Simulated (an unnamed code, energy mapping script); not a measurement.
# EuO: energy mapping under PBE+U (6 eV), part 2 of 2

How strongly do the moments of EuO couple under PBE+U (6 eV)? The plan is to run several orders and fit a Heisenberg model.

PBE with U = 6 eV on Eu f, ortho-atomic projectors; plane waves, U on orthogonalised atomic orbitals unless named otherwise, collinear spin, no spin–orbit coupling.

So far. Step 4 (Order 1: parallel, cell A of 4 atoms): The run ends ferromagnetic.

### Step 5. Compensated +− start in cell A (4 atoms)

This order reverses 6 of the 12 neighbours at 3.64 Å and 6 of the 6 neighbours at 5.14 Å, counted for an average magnetic atom.

Input file input.yaml:

```yaml
crystal:
  lattice:
    - [0.0, -2.57195, -2.57195]
    - [-2.57195, 0.0, -2.57195]
    - [2.57195, 2.57195, -5.1439]
  atoms:
    - { symbol: Eu, position: [0.5, 0.5, 0.5], spin: 7.0 }
    - { symbol: Eu, position: [0.0, 0.0, 0.0], spin: -7.0 }
    - { symbol: O, position: [0.75, 0.75, 0.75] }
    - { symbol: O, position: [0.25, 0.25, 0.25] }
magnetization:
  spin_polarized: true
kpoints:
  mp_grid: { grid: [6, 6, 6] }
hamiltonian:
  xc: pbe
  hubbard:
    sites:
      - { species: Eu, l: f, u_eff: 6.0 }
      - { site: 0, l: f, u_eff: 6.0, starting_ns: [{ spin: up, occupation_matrix: eu1_major }, { spin: down, occupation_matrix: eu1_minor }] }
      - { site: 1, l: f, u_eff: 6.0, starting_ns: [{ spin: up, occupation_matrix: eu1_minor }, { spin: down, occupation_matrix: eu1_major }] }
    projectors: ortho-atomic
    occupation_matrices:
      eu1_major:
        matrix:
          - [0.989, 0.0, 0.0, 0.0, 0.0, 0.0, 0.0]
          - [0.0, 0.992, 0.0, 0.0, 0.0, 0.002, 0.0]
          - [0.0, 0.0, 0.992, 0.0, 0.0, 0.0, -0.002]
          - [0.0, 0.0, 0.0, 0.993, 0.0, 0.0, 0.0]
          - [0.0, 0.0, 0.0, 0.0, 0.986, 0.0, 0.0]
          - [0.0, 0.002, 0.0, 0.0, 0.0, 0.991, 0.0]
          - [0.0, 0.0, -0.002, 0.0, 0.0, 0.0, 0.991]
      eu1_minor:
        matrix:
          - [0.005, 0.0, 0.0, 0.0, 0.0, 0.0, 0.0]
          - [0.0, 0.003, 0.0, 0.0, 0.0, -0.001, 0.0]
          - [0.0, 0.0, 0.003, 0.0, 0.0, 0.0, 0.001]
          - [0.0, 0.0, 0.0, 0.002, 0.0, 0.0, 0.0]
          - [0.0, 0.0, 0.0, 0.0, 0.001, 0.0, 0.0]
          - [0.0, -0.001, 0.0, 0.0, 0.0, 0.003, 0.0]
          - [0.0, 0.0, 0.001, 0.0, 0.0, 0.0, 0.003]
scf:
  occupations: { method: fermi_dirac, width: 0.05 }
output:
  eigenvalues: true
  write_density: true
  write_potential: true
  elf: true
  volumetric_format: npy
```

Run with:

```
$ dft run input.yaml --threads 4 --pin off --max-ram 8192MiB --backend cpu --events-out ev --progress --plain --runs-dir out
```

Numbers of over 12 decimals in the logs are rounded to 6 here.

The program printed:

```text
[...]
Crystal: 4 atoms, lattice volume = 68.053 Å³
Basis set: ecut = 420 eV, 1297 PW (Γ)
Bands: 36, of which v1, the nominal top of the filled ones, is band 23 counted from 1 (22 counted from 0)
Symmetry: 4 space group operations
k-points: 68 of 216
[...]
Starting moments: Σ|m| = 14 μB on 2 of 4 sites
[...]
the translation (0.5, 0.5, 0.5) carries every atom to within crystal.symmetry.tolerance of an atom of its element with the starting moment reversed, but both spin channels are solved: the dense FFT box has an odd point count along it
SCF iter   1: F=—  HF=-18671.670845 eV  |F-HF|=—  |Δ(HF+E_count)|=         —  Δρ=3.16e-1 (↑3.16e-1 ↓3.16e-1)  dr2=1.46e1  dr2_m=5.91e1  M=0.000 μB ∫|m|=14.193 μB  β_m=1.00  ethr=3.10e-3  ⟨swp⟩=5.0  Hψ=16996  notcnv=0  defer=24
[...]
SCF iter  15: F=-18673.005776 eV  HF=-18673.005776 eV  |F-HF|=1.23e-9  |Δ(HF+E_count)|=   1.87e-8  Δρ=1.26e-6 (↑1.26e-6 ↓1.17e-6)  dr2=9.44e-10  dr2_m=6.38e-10  M=0.000 μB ∫|m|=14.063 μB  ethr=7.70e-11  ⟨swp⟩=4.0  Hψ=15101  notcnv=0
SCF 1 converged in 15 iterations: F = -18673.005776 eV  dr2 = 9.44e-10
[...]
SCF converged after 15 iterations
Magnetization: 0.0000 μB (23.0000 up, 23.0000 down)
Absolute magnetization: 14.0633 μB (∫|ρ↑−ρ↓|, with the PAW one-centre terms)
[...]
Per-site moments (μB) at R_I (Å): [(6.753774, 1.060929), (-6.753774, 1.060929), (-1.0911656019431596e-7, 1.060929), (-1.0911656082417203e-7, 1.060929)]
Free energy (F): -18673.005776 eV
[...]
Internal energy: -18673.005768 eV  (E = F + TS)
E sigma→0 (E₀):  -18673.005772 eV
Entropy (-TS):   -0.000008 eV (-0.002 meV/atom)
Fermi energy:    12.977975 eV
[...]
--- Specified on-site occupations, and those of the state reported ---
  electrons in the specified blocks: 13.9080 specified, 13.9215 found
[...]
--- Band table (eV; the first three rows and the last of 136) ---
  k-point 0 ↑: bands = [... 19 lower, 12.1103, 12.4337, 12.4891, 12.4891, 14.3135, 16.2205, 16.3508, 16.3508, ... 9 higher]
  k-point 1 ↑: bands = [... 19 lower, 12.1103, 12.3814, 12.4531, 12.4531, 14.6727, 16.1384, 16.4849, 16.4849, ... 9 higher]
  k-point 2 ↑: bands = [... 19 lower, 12.1103, 12.3128, 12.3848, 12.3848, 15.5420, 16.0032, 16.8383, 16.8383, ... 9 higher]
  k-point 67 ↓: bands = [... 19 lower, 11.9915, 12.0088, 12.1455, 12.2918, 14.8992, 15.7698, 17.8316, 18.3264, ... 9 higher]
Occupation matrices written to <dir>
```

Elapsed: 9.4 s, on 4 threads of Arm Neoverse V1, shared host; peak memory 0.61 GiB.

Spin moment in the sphere by atom:

```
atom  spin moment in the sphere (μB)
 Eu1                            6.75
 Eu2                           -6.75
  O3                            0.00
  O4                            0.00
```

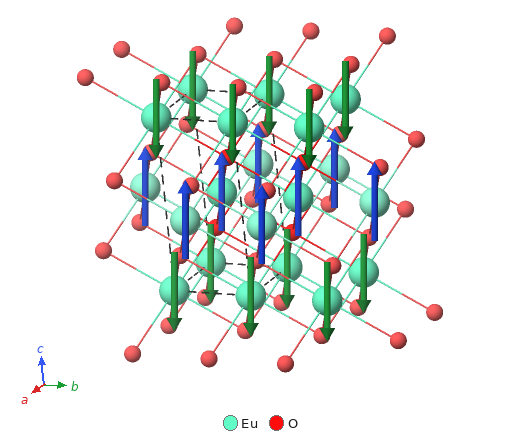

Spin moment in the sphere as arrows, the longest 6.75 μB. Up and down stand for the sign. Arrows give size and sign along the axis of quantisation, drawn up and down the page. The two directions have two colours. 1×2×1 cells are drawn. Some periodic images of atoms are drawn too.

The run ends antiferromagnetic, 19.90 meV a magnetic atom above the parallel order of its cell.

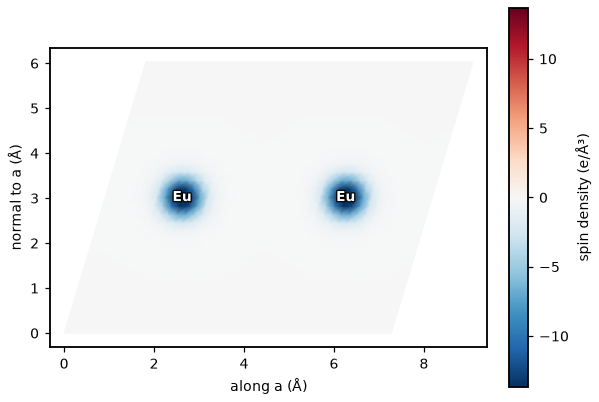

Spin density in the ac plane at fractional y = 0.000, with atoms of Eu within 0.2 Å of it. The map starts off the cell's origin, so that atoms lie inside it.

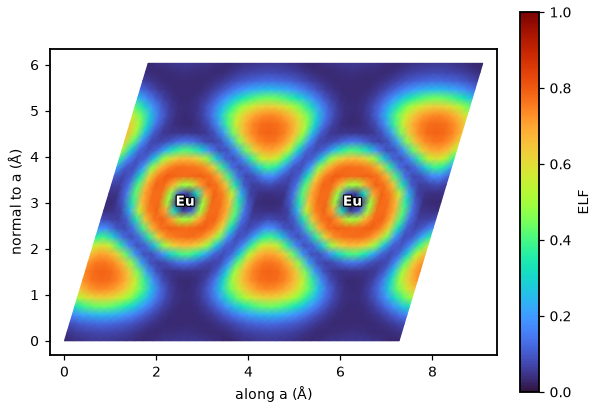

ELF in the ac plane at fractional y = 0.000, with atoms of Eu within 0.2 Å of it. It is the smooth field of the valence electrons, not physical close to the nuclei. The map starts off the cell's origin, so that atoms lie inside it.

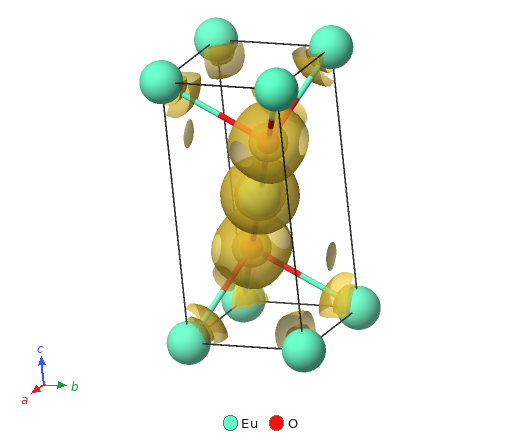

Surface of ELF = 0.75. Bonds to atoms that aren't drawn are left out.

### Step 6. Run 3 (parallel; cell B, 4 atoms)

The parallel order again, as the reference for this cell.

This run holds the same structure in another cell (c 6.300 → 5.144 Å, α 73.2 → 90.0°, β 73.2 → 90.0°, γ 60.0 → 90.0°).

Changes to input.yaml since step 5:

```diff
@@ -3,9 +3,9 @@
     - [0.0, -2.57195, -2.57195]
-    - [-2.57195, 0.0, -2.57195]
-    - [2.57195, 2.57195, -5.1439]
+    - [0.0, 2.57195, -2.57195]
+    - [5.1439, 0.0, 0.0]
   atoms:
     - { symbol: Eu, position: [0.5, 0.5, 0.5], spin: 7.0 }
-    - { symbol: Eu, position: [0.0, 0.0, 0.0], spin: -7.0 }
-    - { symbol: O, position: [0.75, 0.75, 0.75] }
-    - { symbol: O, position: [0.25, 0.25, 0.25] }
+    - { symbol: Eu, position: [0.0, 0.0, 0.0], spin: 7.0 }
+    - { symbol: O, position: [0.5, 0.5, 0.0] }
+    - { symbol: O, position: [0.0, 0.0, 0.5] }
 magnetization:
@@ -13,3 +13,3 @@
 kpoints:
-  mp_grid: { grid: [6, 6, 6] }
+  mp_grid: { grid: [5, 5, 4] }
 hamiltonian:
@@ -20,3 +20,3 @@
       - { site: 0, l: f, u_eff: 6.0, starting_ns: [{ spin: up, occupation_matrix: eu1_major }, { spin: down, occupation_matrix: eu1_minor }] }
-      - { site: 1, l: f, u_eff: 6.0, starting_ns: [{ spin: up, occupation_matrix: eu1_minor }, { spin: down, occupation_matrix: eu1_major }] }
+      - { site: 1, l: f, u_eff: 6.0, starting_ns: [{ spin: up, occupation_matrix: eu1_major }, { spin: down, occupation_matrix: eu1_minor }] }
     projectors: ortho-atomic
@@ -45,5 +45 @@
   eigenvalues: true
-  write_density: true
-  write_potential: true
-  elf: true
-  volumetric_format: npy
```

The program printed:

```text
[...]
Crystal: 4 atoms, lattice volume = 68.053 Å³
Basis set: ecut = 420 eV, 1297 PW (Γ)
Bands: 36, of which v1, the nominal top of the filled ones, is band 23 counted from 1 (22 counted from 0)
Symmetry: 16 space group operations
k-points: 27 of 100
[...]
Starting moments: Σ|m| = 14 μB on 2 of 4 sites
[...]
k-point 1 ↑: bands = [... 19 lower, 11.9052, 11.9052, 11.9164, 11.9971, 11.9971, 12.0068, 12.4082, 12.5521, ... 9 higher]
  k-point 2 ↑: bands = [... 19 lower, 11.9167, 11.9202, 11.9202, 11.9202, 11.9202, 12.0807, 12.0807, 12.5730, ... 9 higher]
  k-point 26 ↓: bands = [... 19 lower, 16.9686, 19.7668, 19.7668, 21.1637, 21.1637, 21.9881, 21.9881, 22.1538, ... 9 higher]
Occupation matrices written to <dir>
[key lines of the parts left out:]
SCF converged after 13 iterations
Magnetization: 14.0000 μB (30.0000 up, 16.0000 down)
Free energy (F): -18673.042213 eV
Fermi energy:    12.926247 eV
```

Wall time 4.3 s (4 threads); peak memory 0.44 GiB; 13 s of CPU time.

The run ends ferromagnetic. For each magnetic atom its energy differs from the parallel run of the first cell by 1.90 meV, an error that one common reference would have brought in.

### Step 7. Compensated +− start in cell B (4 atoms)

This order reverses 8 of the 12 neighbours at 3.64 Å and 0 of the 6 neighbours at 5.14 Å, counted for an average magnetic atom.

Changes to input.yaml since step 6:

```diff
@@ -7,3 +7,3 @@
     - { symbol: Eu, position: [0.5, 0.5, 0.5], spin: 7.0 }
-    - { symbol: Eu, position: [0.0, 0.0, 0.0], spin: 7.0 }
+    - { symbol: Eu, position: [0.0, 0.0, 0.0], spin: -7.0 }
     - { symbol: O, position: [0.5, 0.5, 0.0] }
@@ -20,3 +20,3 @@
       - { site: 0, l: f, u_eff: 6.0, starting_ns: [{ spin: up, occupation_matrix: eu1_major }, { spin: down, occupation_matrix: eu1_minor }] }
-      - { site: 1, l: f, u_eff: 6.0, starting_ns: [{ spin: up, occupation_matrix: eu1_major }, { spin: down, occupation_matrix: eu1_minor }] }
+      - { site: 1, l: f, u_eff: 6.0, starting_ns: [{ spin: up, occupation_matrix: eu1_minor }, { spin: down, occupation_matrix: eu1_major }] }
     projectors: ortho-atomic
```

The program printed:

```text
[...]
Crystal: 4 atoms, lattice volume = 68.053 Å³
Basis set: ecut = 420 eV, 1297 PW (Γ)
Bands: 36, of which v1, the nominal top of the filled ones, is band 23 counted from 1 (22 counted from 0)
Symmetry: 8 space group operations
k-points: 27 of 100
[...]
Starting moments: Σ|m| = 14 μB on 2 of 4 sites
[...]
k-point 1 ↑: bands = [... 19 lower, 12.0488, 12.2231, 12.6366, 12.6366, 13.6589, 15.0976, 15.8724, 17.0664, ... 9 higher]
  k-point 2 ↑: bands = [... 19 lower, 11.9805, 12.1301, 12.6194, 12.6194, 14.1589, 15.1083, 16.1017, 16.6589, ... 9 higher]
  k-point 26 ↓: bands = [... 19 lower, 12.0312, 12.0383, 12.0558, 12.1253, 16.0859, 16.2771, 16.8685, 17.0086, ... 9 higher]
Occupation matrices written to <dir>
[key lines of the parts left out:]
SCF converged after 14 iterations
Magnetization: -0.0000 μB (23.0000 up, 23.0000 down)
Free energy (F): -18673.000527 eV
Fermi energy:    13.054292 eV
```

Elapsed: 3.5 s, on 4 threads; peak memory 0.45 GiB.

The run ends antiferromagnetic, 20.63 meV a magnetic atom above the parallel order of its cell.

### Step 8. The fit

Each energy difference is a sum of couplings weighted by the pairs that the order reverses. A few near shells are fitted to the differences by least squares. Energies are those extrapolated to zero occupation width, not the free energies F.

The orders that converged (zero: parallel moments in the same cell):

```
                   order  atoms  energy (meV a magnetic atom)  moments (μB)  moments kept as typed  opposed neighbours at 3.64, 5.14 Å
      parallel in cell A      4                          0.00          6.76                    yes                                0, 0
compensated +− in cell A      4                         19.90          6.75                    yes                                6, 6
      parallel in cell B      4                          0.00          6.76                    yes                                0, 0
compensated +− in cell B      4                         20.63          6.75                    yes                                8, 0
```

The Heisenberg fit (each pair counts twice, positive J is ferromagnetic):

```
 pair  distance (Å)  neighbours  J (meV)
Eu–Eu          3.64          12     1.29
Eu–Eu          5.14           6    0.369
```

These orders cannot tell some unfitted shells from fitted ones: the value at 3.64 Å holds J(3.64) + 2 J(6.30) + 2 J(8.13); other unfitted shells add to the values wholly or in part. No temperature is drawn.

### Step 9. Outcome

| Property | Result |
| --- | --- |
| lowest order tried | parallel |
| largest fitted value (a combination of shells), Eu–Eu at 3.64 Å | 1.29 meV |

What this shows: Of the orders tried, EuO prefers parallel moments under PBE+U (6 eV). Orders that were not tried, spirals among them, may lie lower. The largest fitted value is 1.3 meV, at 3.64 Å. It is a combination of shells that these orders cannot split, so neither its size nor its sign can be laid on that pair alone. The orders also reverse pairs at 6.30 Å, which are not fitted, so the fitted values hold their part too. No fitted order reverses the pairs at 7.27 Å, so their coupling is unknown and is set to zero in the model. 2 energy differences fix 2 couplings with none to spare, so the fit tests nothing. In the fitted orders moments change by up to 0.2 % against the parallel run of the same cell, so their size stays put. With a near shell that the orders cannot separate, no temperature is given.

[Logs and program files are shortened in this print: banners, set-up blocks, solver, clock and traceback lines can be left out without a mark of their own.]

[Logs are printed without paths, hosts, clocks, repeated set-up lines and the standing remarks that a program may print on its own settings, such as how far it seeks lower states.]

[Hosts, paths, dates, database ids (printed as entryN), source tags and the programs' standing remarks are cut or masked in the printed files.]

[Where a cell is said to come from a database of computed structures, the database is the Materials Project.]
